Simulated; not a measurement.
# Ca₂Si: phonons at three volumes

Ca₂Si (space group Fm3̄m, No. 225); a = 7.002 Å. Phonons computed with LDA in the unnamed code at this volume V and at 0.97 and 1.03 V.

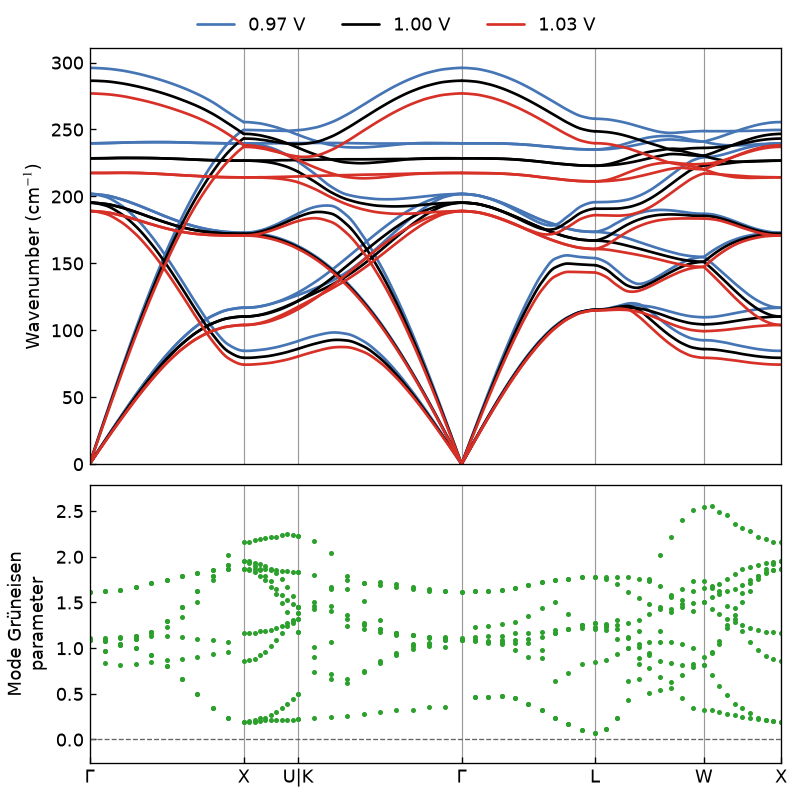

From 97 to 103 % of the volume the highest frequency goes from 296 cm⁻¹ to 277 cm⁻¹. Every branch softens as the crystal expands. The lower panel gives the mode Grüneisen parameters, −d ln ω / d ln V, one dot for each branch and wavevector. Their median on this path is 1.21.

Whether Ca₂Si takes this structure at room conditions isn't tested here.

Measured cost of this study's runs, whether or not they are used above (unnamed code, LDA, Ca2Si, 3 atoms, cutoff 420 eV), all on 4 threads of Arm Neoverse V2, shared host:

| run | k-mesh | q-mesh | runs | wall time |
| --- | --- | --- | --- | --- |
| SCF | 4×4×4 | – | 1 | 0.32 s |
| cell relaxation | 8×8×8 | – | 2 | 1.9 to 2.8 s each |
| DFPT phonons and Raman tensors | 8×8×8 | – | 1 | 2.3 min |
| DFPT phonons | 8×8×8 | 2×2×2 | 3 | 25 to 44 s each |
| SCF | 8×8×8 | – | 2 | 0.64 to 0.68 s each |
